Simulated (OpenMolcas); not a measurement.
# Cu³⁺: multiconfigurational calculation

- system: Cu³⁺, among 8 point charges of −1.2 e at 1.88 Å, cube (Oh), whose field is part of the energies.
- method: state-averaged CASSCF, active space 8 electrons in the shell 3d, basis ANO-RCC-VTZP, DKH2 scalar Hamiltonian, spin-orbit coupling by RASSI with atomic mean-field integrals (OpenMolcas)

### Key numbers

- outcome: converged
- energy of the lowest spin-free term: −1659.09683 hartree
- energy of the lowest spin-orbit level: −1659.10307 hartree
- largest spread among components of a term: 0.0 cm⁻¹
- hardware: 1 thread of Arm Neoverse V1, 24 GiB of memory available, shared host
- wall time: 5.6 s

### Remarks

Without dynamic correlation the splittings between terms come out too large, often by 20 to 50 %. To bear in mind: point charges lack covalency, field too small at true ligand charges.

### Input
```
&GATEWAY
Coord
1

Cu 0.0 0.0 0.0
Basis=ANO-RCC-VTZP
Group=XYZ
NoMove
AngMom=0.0 0.0 0.0
AMFI
XField
4 Angstrom 0
1.085419 1.085419 1.085419 -1.200000
1.085419 1.085419 -1.085419 -1.200000
1.085419 -1.085419 1.085419 -1.200000
1.085419 -1.085419 -1.085419 -1.200000
&SEWARD
&RASSCF
FileOrb=start.orb
Symmetry=1
Spin=3
nActEl=8 0 0
Inactive=3 6
Ras2=5 0
CIRoot=10 10 1
SDav=10
CIMx=300
Iter=120 100
PrWF=0.3
OrbListing=Nothing
MaxOrb=0
>>> COPY $Project.JobIph JOB001
&RASSCF
FileOrb=start.orb
Symmetry=1
Spin=1
nActEl=8 0 0
Inactive=3 6
Ras2=5 0
CIRoot=15 15 1
SDav=15
CIMx=300
Iter=120 100
PrWF=0.3
OrbListing=Nothing
MaxOrb=0
>>> COPY $Project.JobIph JOB002
&RASSI
NrOfJobIphs=2 10 15
1 2 3 4 5 6 7 8 9 10
1 2 3 4 5 6 7 8 9 10 11 12 13 14 15
IphNames
JOB001
JOB002
EJob
SpinOrbit
DIPRint=1.0
SOCoupling=1000.0
Subsets=2
Property=9
'ANGMOM' 1 'ANGMOM' 2 'ANGMOM' 3 'MLTPL  1' 1 'MLTPL  1' 2 'MLTPL  1' 3
'AMFI' 1 'AMFI' 2 'AMFI' 3
SOProperty=3
'ANGMOM' 1 'ANGMOM' 2 'ANGMOM' 3
```

The file start.orb holds starting orbitals from an earlier step. A driver script formed the levels outside the program, from RASSI's spin-orbit matrix and the active-space energies, averaged over the components of each term or state.

Launched with:
```bash
OMP_NUM_THREADS=1 MOLCAS_MEM=1689 MOLCAS_PROJECT=a pymolcas a.inp > a.log  # once for each step of the input, in one work folder
```

### Output (extracts)
```
--- SEWARD ---
Basis set label: CU.ANO-RCC...6S5P3D2F1G.

      Electronic valence basis set:
      ------------------
      Associated Effective Charge  29.000000 au
      Associated Actual Charge     29.000000 au
      Nuclear Model: Point charge

      Shell  nPrim  nBasis  Cartesian Spherical Contaminant
         s      21       6        X
         p      15       5        X
         d      10       3                 X
         f       6       2                 X
         g       4       1                 X
                  Relativistic Douglas-Kroll-Hess integrals:
                    - DKH order of Hamiltonian: 2
                    - DKH order of Properties : 0
                  Atomic mean-field integrals
--- RASSCF ---
Wave function specifications:
      -----------------------------

      Number of closed shell electrons          18
      Number of electrons in active shells       8
      Max number of holes in RAS1 space          0
      Max nr of electrons in RAS3 space          0
      Number of inactive orbitals                9
      Number of active orbitals                  5
      Number of secondary orbitals              45
      Spin quantum number                      1.0
      State symmetry                             1
Orbital specifications:
      -----------------------

      Symmetry species                           1   2
                                                ag  au
      Frozen orbitals                            0   0
      Inactive orbitals                          3   6
      Active orbitals                            5   0
      RAS1 orbitals                              0   0
      RAS2 orbitals                              5   0
      RAS3 orbitals                              0   0
      Secondary orbitals                        22  23
      Deleted orbitals                           0   0
      Number of basis functions                 30  29
      Number of CSFs                            10
      Number of root(s) required                10
      Iter CI   SX   CI       RASSCF       Energy    max ROT     max BLB   max BLB  Level Ln srch  Step   QN
          iter iter root      energy       change     param      element    value   shift minimum  type update
 Nr of preliminary CI iterations:   1
      Total energies have been shifted. Add                -1000.00 au
        1   1    9    0  -658.58197051    0.00E+00  -1.55E-01*   5  13 1  7.51E-01*  0.00   0.00    SX    NO
        2   1   11    0  -658.94263471   -3.61E-01*  5.49E-02    6  12 2  4.62E-01*  0.07   0.00    SX    NO
        3   1   10    0  -659.00933073   -6.67E-02* -5.40E-02    6  12 2 -2.65E-01*  0.00   0.00    SX    NO
        4   1   10    0  -659.03313988   -2.38E-02*  4.04E-02    4  10 2  2.07E-01*  0.00   0.00    SX    NO
        5   1   10    0  -659.04437357   -1.12E-02* -1.63E-02    4  10 2 -1.58E-01*  0.00   0.56    LS   YES
        6   1    9    0  -659.06195628   -1.76E-02* -2.20E-03    4  12 1  1.13E-02*  0.00   1.08    QN   YES
        7   1    7    0  -659.06207659   -1.20E-04*  3.50E-05    5  11 2  5.71E-04*  0.00   0.98    QN   YES
        8   1    5    0  -659.06207672   -1.28E-07*  4.68E-06    3  11 1 -6.52E-05   0.00   1.08    QN   YES
        9   1    4    0  -659.06207672   -1.75E-09   5.93E-07    5  13 1  2.94E-06   0.00   1.06    QN   YES
      Convergence after  9 iterations
       10   1    4    0  -659.06207672   -1.16E-11   5.93E-07    6  12 2 -1.37E-07   0.00   1.06    QN   YES
      Natural orbitals and occupation numbers for root  1
      sym 1:   1.861009   1.861009   1.138991   1.138991   2.000000
      Natural orbitals and occupation numbers for root  2
      sym 1:   2.000000   1.179059   1.179059   1.820941   1.820941
      Natural orbitals and occupation numbers for root  3
      sym 1:   1.861111   1.138889   2.000000   1.138889   1.861111
::    RASSCF root number  1 Total energy:  -1659.09682557
::    RASSCF root number  2 Total energy:  -1659.09682557
::    RASSCF root number  3 Total energy:  -1659.09682557
::    RASSCF root number  4 Total energy:  -1659.09142540
::    RASSCF root number  5 Total energy:  -1659.09142540
::    RASSCF root number  6 Total energy:  -1659.09142540
::    RASSCF root number  7 Total energy:  -1659.08469417
::    RASSCF root number  8 Total energy:  -1658.99044005
::    RASSCF root number  9 Total energy:  -1658.99044005
::    RASSCF root number 10 Total energy:  -1658.99044005
--- RASSCF ---
Wave function specifications:
      -----------------------------

      Number of closed shell electrons          18
      Number of electrons in active shells       8
      Max number of holes in RAS1 space          0
      Max nr of electrons in RAS3 space          0
      Number of inactive orbitals                9
      Number of active orbitals                  5
      Number of secondary orbitals              45
      Spin quantum number                      0.0
      State symmetry                             1
Orbital specifications:
      -----------------------

      Symmetry species                           1   2
                                                ag  au
      Frozen orbitals                            0   0
      Inactive orbitals                          3   6
      Active orbitals                            5   0
      RAS1 orbitals                              0   0
      RAS2 orbitals                              5   0
      RAS3 orbitals                              0   0
      Secondary orbitals                        22  23
      Deleted orbitals                           0   0
      Number of basis functions                 30  29
      Number of CSFs                            15
      Number of root(s) required                15
      Iter CI   SX   CI       RASSCF       Energy    max ROT     max BLB   max BLB  Level Ln srch  Step   QN
          iter iter root      energy       change     param      element    value   shift minimum  type update
 Nr of preliminary CI iterations:   1
      Total energies have been shifted. Add                -1000.00 au
        1   1    6    0  -658.96308658    0.00E+00   3.24E-03    7  15 1 -1.13E-02*  0.00   0.00    SX    NO
        2   1    9    0  -658.96318752   -1.01E-04*  1.35E-03    6  10 2 -8.72E-03*  0.00   0.00    SX    NO
        3   1    9    0  -658.96320272   -1.52E-05* -1.17E-03    6  10 2  5.68E-03*  0.00   0.00    SX    NO
        4   1    9    0  -658.96321169   -8.97E-06*  9.22E-04    6  10 2 -4.75E-03*  0.00   0.00    SX    NO
        5   1    8    0  -658.96321742   -5.73E-06* -4.09E-04    6  10 2  3.76E-03*  0.00   0.56    LS   YES
        6   1    5    0  -658.96322753   -1.01E-05*  1.87E-06    3  11 1  1.57E-05   0.00   1.00    QN   YES
        7   1    3    0  -658.96322753   -2.91E-10  -2.87E-07    3  11 1  4.00E-06   0.00   1.15    QN   YES
      Convergence after  7 iterations
        8   1    3    0  -658.96322753   -2.05E-12  -2.87E-07    3  11 1 -2.06E-07   0.00   1.15    QN   YES
      Natural orbitals and occupation numbers for root  1
      sym 1:   1.712121   1.983771   1.506597   1.428593   1.368917
      Natural orbitals and occupation numbers for root  2
      sym 1:   1.847399   1.345362   1.437695   1.453348   1.916196
      Natural orbitals and occupation numbers for root  3
      sym 1:   1.365261   1.695788   1.990379   1.398667   1.549905
::    RASSCF root number  1 Total energy:  -1659.00957745
::    RASSCF root number  2 Total energy:  -1659.00957745
::    RASSCF root number  3 Total energy:  -1659.00957745
::    RASSCF root number  4 Total energy:  -1659.00648619
::    RASSCF root number  5 Total energy:  -1659.00648619
::    RASSCF root number  6 Total energy:  -1658.96241907
::    RASSCF root number  7 Total energy:  -1658.96241907
::    RASSCF root number  8 Total energy:  -1658.96241907
::    RASSCF root number  9 Total energy:  -1658.95918870
::    RASSCF root number 10 Total energy:  -1658.95918870
::    RASSCF root number 11 Total energy:  -1658.95911904
::    RASSCF root number 12 Total energy:  -1658.95911904
::    RASSCF root number 13 Total energy:  -1658.95911904
::    RASSCF root number 14 Total energy:  -1658.95804906
::    RASSCF root number 15 Total energy:  -1658.76566746
--- RASSI ---
SPIN-FREE ENERGIES:
  (Shifted by EMIN (a.u.) =      -1659.0968255714)

 SF State       Relative EMIN(au)   Rel lowest level(eV)    D:o, cm**(-1)      L_eff

     1             0.0000000000        0.0000000000              0.0000         3.0
     2             0.0000000000        0.0000000000              0.0000         3.0
     3             0.0000000000        0.0000000000              0.0000         3.0
     4             0.0054001746        0.1469462371           1185.2013         3.0
     5             0.0054001746        0.1469462371           1185.2013         3.0
     6             0.0054001746        0.1469462371           1185.2013         3.0
     7             0.0121314057        0.3301123665           2662.5358         3.0
    11             0.0872481183        2.3741422467          19148.7486         2.0
    12             0.0872481183        2.3741422467          19148.7486         2.0
    13             0.0872481183        2.3741422467          19148.7486         2.0
    14             0.0903393841        2.4582598740          19827.2030         2.0
    15             0.0903393841        2.4582598740          19827.2030         2.0
    10             0.1063855191        2.8948974526          23348.9226         1.0
     8             0.1063855191        2.8948974526          23348.9226         1.0
     9             0.1063855191        2.8948974526          23348.9226         1.0
    16             0.1344065009        3.6573872087          29498.8172         4.0
    17             0.1344065009        3.6573872087          29498.8172         4.0
    18             0.1344065009        3.6573872087          29498.8172         4.0
    19             0.1376368695        3.7452900179          30207.8012         4.0
    20             0.1376368695        3.7452900179          30207.8012         4.0
    21             0.1377065281        3.7471855240          30223.0895         4.0
    22             0.1377065281        3.7471855240          30223.0895         4.0
    23             0.1377065281        3.7471855240          30223.0895         4.0
    24             0.1387765119        3.7763012673          30457.9238         4.0
    25             0.3311581095        9.0112712248          72680.8040         0.0
     Dipole printing threshold changed to   1.00000000E+00
Eigenvalues of complex Hamiltonian:
   -----------------------------------
  (Shifted by EMIN (a.u.) =      -1659.0968255714)

 SO State       Relative EMIN(au)   Rel lowest level(eV)    D:o, cm**(-1)     J-value

     1            -0.0062463946        0.0000000000              0.0000         3.2
     2            -0.0048844945        0.0370591893            298.9025         3.7
     3            -0.0048844945        0.0370591893            298.9025         3.3
     4            -0.0048844945        0.0370591893            298.9025         2.3
     5            -0.0032933066        0.0803576184            648.1279         2.8
     6            -0.0032933066        0.0803576185            648.1279         3.5
     7            -0.0006334725        0.1527353912           1231.8940         2.8
     8            -0.0006334725        0.1527353912           1231.8940         2.9
     9            -0.0006334725        0.1527353912           1231.8940         3.2
    10             0.0059234132        0.3311573391           2670.9641         2.4
    11             0.0059234132        0.3311573391           2670.9641         2.4
    12             0.0059234132        0.3311573391           2670.9641         2.4
    13             0.0060767747        0.3353305183           2704.6230         2.2
    14             0.0060767747        0.3353305183           2704.6230         2.2
    15             0.0060767747        0.3353305183           2704.6230         2.8
    16             0.0074500828        0.3727001358           3006.0293         2.4
    17             0.0101399610        0.4458954510           3596.3894         1.2
    18             0.0101399610        0.4458954510           3596.3894         2.0
    19             0.0156507168        0.5958507545           4805.8604         2.0
    20             0.0156507168        0.5958507545           4805.8604         1.5
    21             0.0156507168        0.5958507545           4805.8604         2.0
    22             0.0859737615        2.5094382862          20239.9848         1.8
    23             0.0859737615        2.5094382862          20239.9848         1.6
    24             0.0859737615        2.5094382862          20239.9848         1.3
    25             0.0885436023        2.5793672174          20803.9996         2.0
    26             0.0885436023        2.5793672174          20803.9996         1.1
    27             0.1061705089        3.0590197822          24672.6585         1.8
    28             0.1061705089        3.0590197822          24672.6585         1.0
    29             0.1061705089        3.0590197822          24672.6585         1.8
    30             0.1065960245        3.0705986507          24766.0483         2.0
    31             0.1065960245        3.0705986507          24766.0483         1.0
    32             0.1084256995        3.1203866441          25167.6156         0.6
    33             0.1084256995        3.1203866441          25167.6156         1.0
    34             0.1084256995        3.1203866441          25167.6156         0.6
    35             0.1100138639        3.1636027973          25516.1774         0.0
    36             0.1345366989        3.8309031344          30898.3175         3.0
    37             0.1345366989        3.8309031344          30898.3175         3.3
    38             0.1345366989        3.8309031344          30898.3175         3.2
    39             0.1377756661        3.9190399213          31609.1887         2.8
    40             0.1377756661        3.9190399213          31609.1887         3.5
    41             0.1378243339        3.9203642404          31619.8700         1.6
Weights of the five most important spin-orbit-free states for each spin-orbit state.

 SO State  Total energy (au)           Spin-free states, spin, and weights
 -------------------------------------------------------------------------------------------------------
    1        -0.006246       2 1.0  0.3331    1 1.0  0.3331    3 1.0  0.3331   24 0.0  0.0008    8 1.0  0.0000
    2        -0.004884       2 1.0  0.4180    3 1.0  0.4121    4 1.0  0.0762    6 1.0  0.0652    5 1.0  0.0178
    3        -0.004884       1 1.0  0.4134    3 1.0  0.3322    2 1.0  0.0944    5 1.0  0.0718    6 1.0  0.0672
    4        -0.004884       1 1.0  0.4167    2 1.0  0.3276    3 1.0  0.0957    5 1.0  0.0697    4 1.0  0.0628
    5        -0.003293       3 1.0  0.3408    4 1.0  0.1868    5 1.0  0.1672    2 1.0  0.1291    6 1.0  0.0935
    6        -0.003293       1 1.0  0.2861    2 1.0  0.2385    6 1.0  0.2048    5 1.0  0.1312    4 1.0  0.1115
    7        -0.000633       3 1.0  0.2457    1 1.0  0.2062    6 1.0  0.2050    5 1.0  0.1930    7 1.0  0.0890
    8        -0.000633       3 1.0  0.2427    2 1.0  0.2077    4 1.0  0.2006    6 1.0  0.1632    7 1.0  0.0890
    9        -0.000633       1 1.0  0.2442    2 1.0  0.2442    4 1.0  0.1973    5 1.0  0.1709    7 1.0  0.0890
   10         0.005923       3 1.0  0.2354    7 1.0  0.2327    1 1.0  0.2034    6 1.0  0.1314    5 1.0  0.1289
   11         0.005923       3 1.0  0.2368    7 1.0  0.2327    2 1.0  0.2024    4 1.0  0.1248    6 1.0  0.1179
   12         0.005923       2 1.0  0.2363    1 1.0  0.2359    7 1.0  0.2327    4 1.0  0.1356    5 1.0  0.1138
```

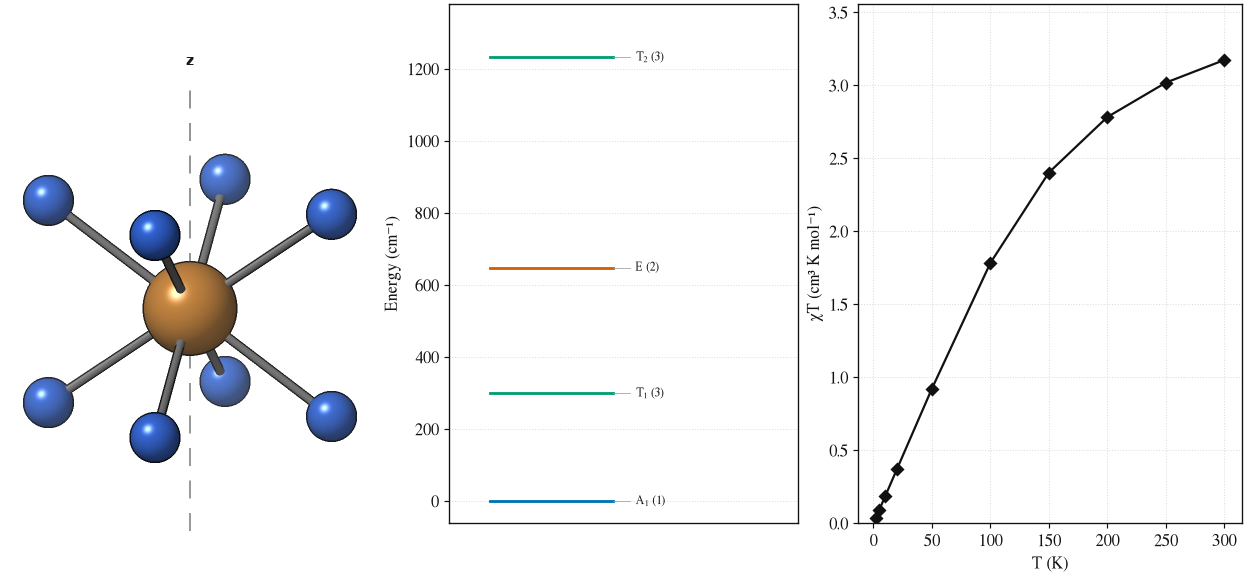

**Figure 1.** Cu³⁺ (3d⁸) among 8 point charges of −1.2 e at 1.88 Å, arranged as: cube (Oh), with its levels and susceptibility. Labels give the representation in O, Td, D4 or D3 as the site allows (double group for half-integer spin) where it could be assigned and, in brackets, the degeneracy; spin-free states, where drawn, share the zero of the spin-orbit levels. Powder susceptibility by Van Vleck's formula. The ground level is A₁, non-degenerate, 100 % from states of spin multiplicity 3. The next level lies at 299 cm⁻¹ (T₁). χT is 0.0369 cm³ K mol⁻¹ at 2 K and 3.17 at 300 K, an effective moment of 5.04 μB.
